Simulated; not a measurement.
**H4N2O2W: trial inputs and their diagnosis**

Aim: try 4 inputs for H4N2O2W as typed, read how each ends, and find what has to change.

The runs use an electronic-structure code, Gaussian basis; the settings change from run to run.

## Step 1: The molecule

The geometry comes from an earlier relaxation with PBE0-D4 in a triple-zeta def2 set; it is a stationary point, not always the lowest conformer. W takes a core potential in def2 sets; no spin-orbit term is included.

SMILES `[NH]=[W](=[NH])([OH])[OH]`, 9 atoms, charge 0, spin multiplicity 1.

Atoms are counted from 1 here; the program's logs count them from 0.

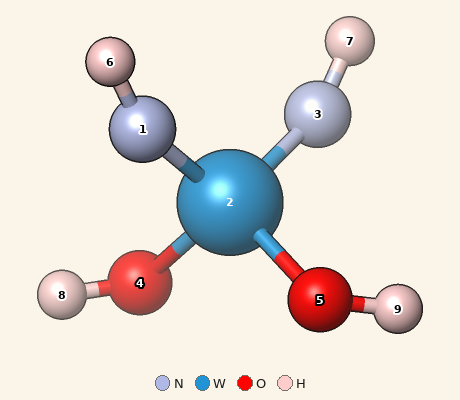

The structure; nitrogen light blue, tungsten blue, oxygen red, hydrogen pink; atoms are numbered from 1 in the order of the file.

## Step 2: Try 1

in.yaml reads:

```yaml
crystal:
  periodic: [false, false, false]
  atoms:
    - {symbol: N, position_ang: [-0.482722, 0.361151, -1.577223]}
    - {symbol: W, position_ang: [-0.079142, -0.016252, 0.083145]}
    - {symbol: N, position_ang: [1.646474, -0.121975, 0.353691]}
    - {symbol: O, position_ang: [-0.828917, -1.708544, 0.524818]}
    - {symbol: O, position_ang: [-0.783869, 1.377184, 1.170668]}
    - {symbol: H, position_ang: [-0.308849, 0.584806, -2.543484]}
    - {symbol: H, position_ang: [2.623452, -0.109247, 0.110256]}
    - {symbol: H, position_ang: [-1.517683, -2.085537, -0.026479]}
    - {symbol: H, position_ang: [-0.268744, 1.718414, 1.904598]}
basis:
  gaussian: {orbitals: def2-SVPD, fitting: {mean_field: cc-pVTZ-jkfit}}
total_charge: -1
magnetization: {spin_polarized: true, initial_magnetization: 1}
hamiltonian: {xc: {name: B97}}
scf: {lower_state_search: off}
```

Run with:

```
> dft run in.yaml --threads 4 --pin off --events-out ev --progress --plain --max-ram 10444MiB
```

What it wrote:

```text
Functional definition: B97
  name "B97"
  cite "Becke, J. Chem. Phys. 107, 8554 (1997) doi:10.1063/1.475007"
  parameter cx = 0.1943
  parameter cx0 = 0.8094
  parameter cx1 = 0.5073
  parameter cx2 = 0.7481
  parameter css0 = 0.1737
  parameter css1 = 2.3487
  parameter css2 = -2.4868
  parameter cos0 = 0.9454
  parameter cos1 = 0.7471
  parameter cos2 = -4.5961
  exchange = spin_sum(e_x_unif_s*poly(b97_u_x, cx0, cx1, cx2)) + cx*exact_x
  correlation = spin_sum(e_c_pw_same_spin*poly(b97_u_same, css0, css1, css2))
      + integral(e_c_pw_opposite_spin*poly(b97_u_opposite, cos0, cos1, cos2))
these checks for a lower state are left out or cut short: stability, starts, cluster_reference, orbital_swaps, neighbouring_geometries, increment
Error: <dir> the basis set cc-pVTZ-JKFIT has no functions for W
```

Wall time 0.05 s (4 threads of Arm Neoverse V2, shared host).

**Diagnosis.** Refused before any calculation. The fitting set named has no entry for an element of this molecule. Cure: leave the fitting key out, or name a set that covers all elements and suits the basis. The input also asks for charge -1 and multiplicity 2, not those of the species named; set them back first.

## Step 3: Try 2

in.yaml reads:

```yaml
crystal:
  periodic: [false, false, false]
  atoms:
    - {symbol: N, position_ang: [-0.468909, 0.274510, -1.641301]}
    - {symbol: W, position_ang: [-0.155126, -0.093756, 0.191959]}
    - {symbol: N, position_ang: [1.555501, -0.165584, 0.408966]}
    - {symbol: O, position_ang: [-0.825002, -1.651191, 0.472611]}
    - {symbol: O, position_ang: [-0.786147, 1.425682, 1.078863]}
    - {symbol: H, position_ang: [-0.172767, 0.529586, -2.607549]}
    - {symbol: H, position_ang: [2.611898, -0.284951, 0.089745]}
    - {symbol: H, position_ang: [-1.678866, -1.897752, -0.153530]}
    - {symbol: H, position_ang: [-0.286097, 1.693553, 1.965957]}
basis:
  gaussian: {orbitals: x2c-TZVPPall}
magnetization: {spin_polarized: true, initial_magnetization: 2}
hamiltonian: {xc: {name: PBE}}
relax: {f_tol: 0.001, max_steps: 2}
```

The command is unchanged.

What it wrote:

```text
Functional definition: PBE
  name "PBE"
  cite "Perdew, Burke & Ernzerhof, Phys. Rev. Lett. 77, 3865 (1996) doi:10.1103/PhysRevLett.77.3865"
  parent pbe
  parameter kappa = 0.804
  parameter beta = 0.06672455060314922
  exchange = pbe_x(kappa = kappa, mu = beta*pi^2/3)
  correlation = pbe_c(beta = beta)
1639 factors; their error is unknown
mean field evaluation 1: about -446458.0026 eV, gradient 8.9e1 eV
mean field evaluation 2: about -446299.6570 eV, gradient 2.1e2 eV
mean field evaluation 4: about -446473.9215 eV, gradient 4.7e1 eV
mean field evaluation 8: about -446483.6186 eV, gradient 1.4e0 eV
mean field evaluation 16: about -446483.6213 eV, gradient 4.9e-2 eV
mean field evaluation 32: about -446483.6214 eV, gradient 2.9e-5 eV
mean field evaluation 64: about -446483.5624 eV, gradient 2.0e-1 eV
mean field evaluation 96: about -446483.2304 eV, gradient 4.3e0 eV
mean field evaluation 128: about -446483.3044 eV, gradient 8.3e0 eV
mean field -446483.62139758 eV, -16407.9704488928 hartree, gradient 6.6e-6 eV, S^2 2.005784; 8 other end points of the search recorded, 0 dependent functions left out
the calculation of the forces begins
reference -446483.62146566 eV, -16407.9704513947 hartree; 55, 53 occupied and 222, 224 virtual orbitals, 1639 factors
relax step   1: F+E_penalty+E_count = -446483.62139758 eV  Δ(F+E_penalty+E_count) = +0.000e0 eV  max|allowed force component| = 6.146e0 eV/Å  Δτ_max = 0.0000 Å  (438 SCF iters, accepted)
these checks for a lower state are left out or cut short: starts, cluster_reference, orbital_swaps, neighbouring_geometries, increment
1639 factors; their error is unknown
mean field -446484.84187416 eV, -16408.0153005800 hartree, gradient 1.1e-5 eV, S^2 2.005503; 0 other end points of the search recorded, 0 dependent functions left out
the calculation of the forces begins
reference -446484.84194222 eV, -16408.0153030810 hartree; 55, 53 occupied and 222, 224 virtual orbitals, 1639 factors
relax step   2: F+E_penalty+E_count = -446484.84187416 eV  Δ(F+E_penalty+E_count) = -1.220e0 eV  max|allowed force component| = 3.197e0 eV/Å  Δτ_max = 0.1599 Å  (59 SCF iters, accepted)
Error: geometry relaxation did not converge after 2 steps: max|allowed force component| = 3.20e0 eV/Å (threshold 1.0e-3). Raise `relax.max_steps` over both its present limit and 2, loosen `relax.f_tol`, or start from a geometry closer to equilibrium. Where this run's directory can be resumed (`checkpoint.write`), a resume goes on for up to `relax.max_steps` more
```

It took 49 s on 4 threads of Arm Neoverse V2, shared host; peak memory 1.2 GiB.

Diagnosis: It stopped unconverged. The relaxation is allowed too few steps for its threshold. The start was also shaken off the relaxed geometry, so there is far to go. It also asks for charge 0 and multiplicity 3, another species or state than the molecule above. Cure: raise relax.max_steps, and set charge and spin to those of the species named.

## Step 4: Try 3

in.yaml reads:

```yaml
crystal:
  periodic: [true, true, true]
  atoms:
    - {symbol: N, position_ang: [-0.482722, 0.361151, -1.577223]}
    - {symbol: W, position_ang: [-0.079142, -0.016252, 0.083145]}
    - {symbol: N, position_ang: [1.646474, -0.121975, 0.353691]}
    - {symbol: O, position_ang: [-0.828917, -1.708544, 0.524818]}
    - {symbol: O, position_ang: [-0.783869, 1.377184, 1.170668]}
    - {symbol: H, position_ang: [-0.308849, 0.584806, -2.543484]}
    - {symbol: H, position_ang: [2.623452, -0.109247, 0.110256]}
    - {symbol: H, position_ang: [-1.517683, -2.085537, -0.026479]}
    - {symbol: H, position_ang: [-0.268744, 1.718414, 1.904598]}
basis:
  gaussian: {orbitals: def2-TZVP, final_grid: {core_spheres: 8, valence_spheres: 7, degree: 23}}
total_charge: -1
magnetization: {spin_polarized: true, initial_magnetization: 1}
hamiltonian: {xc: {name: HF}}
correlation: {method: rpa}
```

Launched as before.

What it wrote:

```text
Error: YAML parse error: error: line 2 column 3: crystal: missing field `lattice` (a structure is typed as `lattice` and `atoms`, a molecule's as `atoms` in Å alone, or read from a run's directory, `checkpoint`)
 --> <input>:2:3
  |
1 | crystal:
2 |   periodic: [true, true, true]
  |   ^ crystal: missing field `lattice` (a structure is typed as `lattice` and `atoms`, a molecule's as `atoms` in Å alone, or read from a run's directory, `checkpoint`)
3 |   atoms:
4 |     - {symbol: N, position_ang: [-0.482722, 0.361151, -1.577223]}
  |
```

Wall time 0.05 s (4 threads of Arm Neoverse V2, shared host).

Diagnosis: Refused before any calculation. The molecule is marked periodic without a cell. It also asks for charge -1 and multiplicity 2, another species or state than the molecule above. Fix: set periodic to false, or give a lattice, and set charge and spin to those of the species named.

## Step 5: Try 4

in.yaml reads:

```yaml
crystal:
  periodic: [false, false, false]
  atoms:
    - {symbol: N, position_ang: [-0.482722, 0.361151, -1.577223]}
    - {symbol: W, position_ang: [-0.079142, -0.016252, 0.083145]}
    - {symbol: N, position_ang: [1.646474, -0.121975, 0.353691]}
    - {symbol: O, position_ang: [-0.828917, -1.708544, 0.524818]}
    - {symbol: O, position_ang: [-0.783869, 1.377184, 1.170668]}
    - {symbol: H, position_ang: [-0.308849, 0.584806, -2.543484]}
    - {symbol: H, position_ang: [2.623452, -0.109247, 0.110256]}
    - {symbol: H, position_ang: [-1.517683, -2.085537, -0.026479]}
    - {symbol: H, position_ang: [-0.268744, 1.718414, 1.904598]}
basis:
  gaussian: {orbitals: def2-mTZVPP}
hamiltonian: {xc: {name: HF}, dispersion: d2}
output: {forces: true}
```

Same command.

What it wrote:

```text
Error: YAML parse error: error: line 15 column 43: hamiltonian.dispersion: `d2` is not `none`, `rvv10`, `d3bj`, `d3bjatm`, `d4` or a map `{method: …, s8: …, a1: …, a2_bohr: …}` (numbers without units, a2 in bohr) or `{method: …, functional: …}`
  --> <input>:15:43
   |
13 | basis:
14 |   gaussian: {orbitals: def2-mTZVPP}
15 | hamiltonian: {xc: {name: HF}, dispersion: d2}
   |                                           ^ hamiltonian.dispersion: `d2` is not `none`, `rvv10`, `d3bj`, `d3bjatm`, `d4` or a map `{method: …, s8: …, a1: …, a2_bohr: …}` (numbers without units, a2 in bohr) or `{method: …, functional: …}`
16 | output: {forces: true}
   |
```

It took 0.05 s on 4 threads of Arm Neoverse V2, shared host.

**Diagnosis.** The program refused the input. d2 isn't among the dispersion terms that the program offers. Fix: name d3bj, d3bjatm, d4 or rvv10, or leave the key out.

## Step 6: How the tries ended

```
try             level          ended                                                               cause    time
  1     B97/def2-SVPD        refused  the fitting set named has no entry for an element of this molecule  0.05 s
  2  PBE/x2c-TZVPPall  not converged           the relaxation is allowed too few steps for its threshold    49 s
  3     RPA/def2-TZVP        refused                      the molecule is marked periodic without a cell  0.05 s
  4    HF/def2-mTZVPP        refused         d2 isn't among the dispersion terms that the program offers  0.05 s
```

In words: 3 refused, 1 not converged. A refusal costs next to no computing time.
